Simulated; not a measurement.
# Electronic density of states of GaS

GaS, hexagonal, space group P6₃/mmc (No. 194), with a = 3.585 Å and c = 15.500 Å. Computed with PBE (a plane-wave cutoff of 420 eV and 12 × 12 × 2 k-points); the density of states was taken on 12 × 12 × 4 k-points. The curves are smoothed (Gaussian, σ = 0.1 eV). Zero is the top of the valence band.

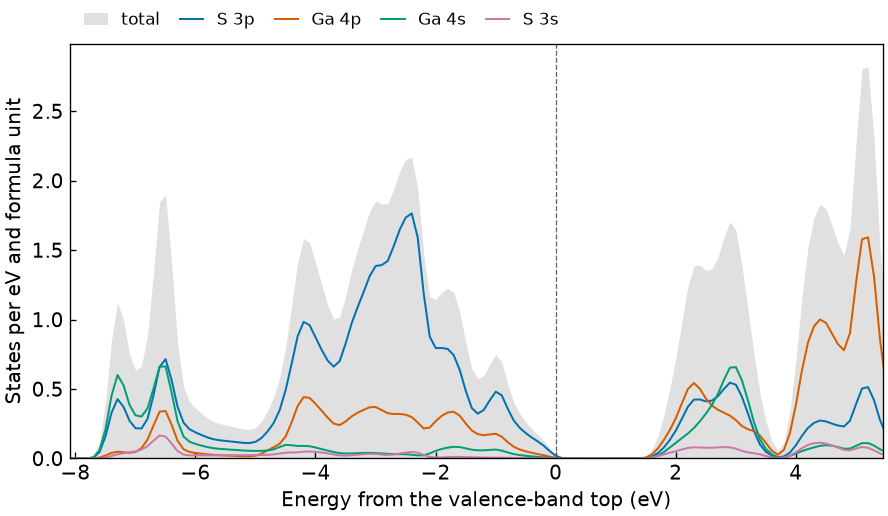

**How wide is the gap?** About 1.6 eV.

**Where in the plot is the highest peak of filled states, and what makes it?** Near −2.4 eV; mostly S 3p (81 %) with Ga 4p (14 %).

**What are the highest filled states made of?** Mostly S 3p (67 %) with Ga 4p (21 %), counted over the uppermost 1 eV.

PBE as a rule gives too small a gap.

Run time: 27 s on 2 threads of Arm Neoverse V1, shared host (SCF, fields at the nuclei and DOS, PBE, GaS, 8 atoms, k-mesh 12×12×2, cutoff 420 eV, dense mesh 12×12×4).
